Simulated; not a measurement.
# Electron bands of TaN

TaN, hexagonal, space group P6̄m2 (No. 187); a = 2.938 Å and c = 2.883 Å. The bands below were computed with LDA (a plane-wave cutoff of 420 eV and 12 × 12 × 12 k-points). Dots are the computed points. Zero is the Fermi level.

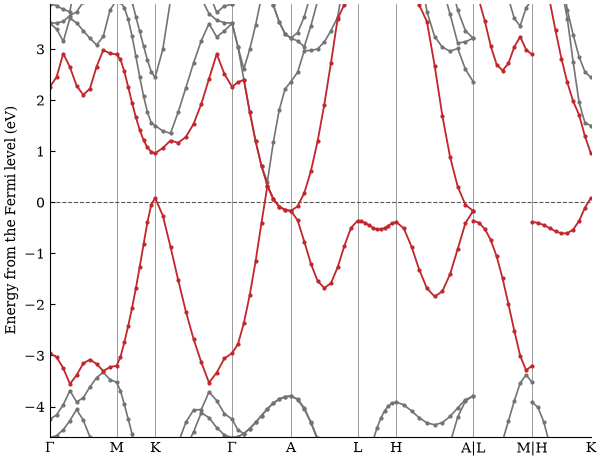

There is no gap: two bands pass through the Fermi level on the path. The lowest of them runs from −3.56 eV between Γ and M (about 30 % of the way from Γ) to 0.33 eV between A and Γ (about 40 % of the way from A). Another, higher up, runs from −0.17 eV at A to 4.48 eV between H and K (about 20 % of the way from H). No spin–orbit coupling is included, which for Ta changes the bands noticeably.

Measured cost: 3.4 s on 4 threads of Arm Neoverse V1, shared host (SCF and bands, LDA, TaN, 2 atoms, k-mesh 12×12×12, cutoff 420 eV).
